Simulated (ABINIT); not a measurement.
# The band structure of LiH

LiH, cubic, space group Fm3̄m (No. 225); a = 4.074 Å. These bands were calculated in ABINIT with the PBE functional (a plane-wave cutoff of 898 eV). Dots are the computed points. Zero is the top of the valence band.

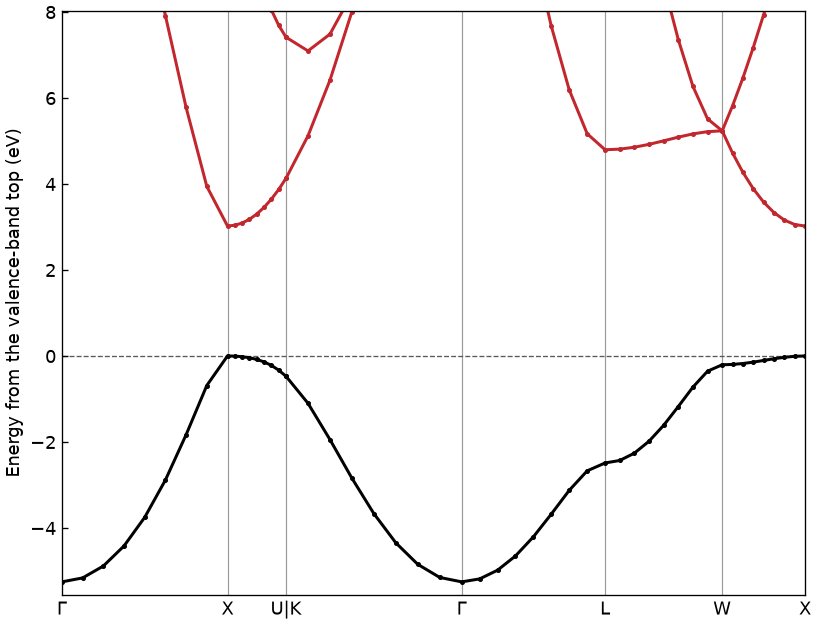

Both band edges lie at X on this path. The gap is 3.02 eV and direct on this path, to within 0.01 eV. The uppermost valence band stands alone and spans 5.3 eV. PBE as a rule gives too small a gap, so the measured one is probably larger.

| point | highest filled (eV) | lowest empty (eV) | difference (eV) |
| --- | --- | --- | --- |
| Γ | −5.25 | 15.48 | 20.73 |
| X | 0.00 | 3.02 | 3.02 |
| U | −0.47 | 4.13 | 4.61 |
| K | −0.47 | 4.13 | 4.61 |
| L | −2.49 | 4.80 | 7.28 |
| W | −0.20 | 5.24 | 5.44 |

Some of these levels lie outside the frame of the plot.

Measured cost of this study's runs, whether or not they are used above (ABINIT, PBE, LiH, 2 atoms, cutoff 33 Ha), all on 4 MPI ranks of Arm Neoverse V2, shared host:

| run | k-mesh | wall time |
| --- | --- | --- |
| SCF | 8×8×8 | 2.4 s |
| bands | – | 2.1 s |

Each time is that of one step. Some steps read the files of earlier runs, which need not all be listed here.
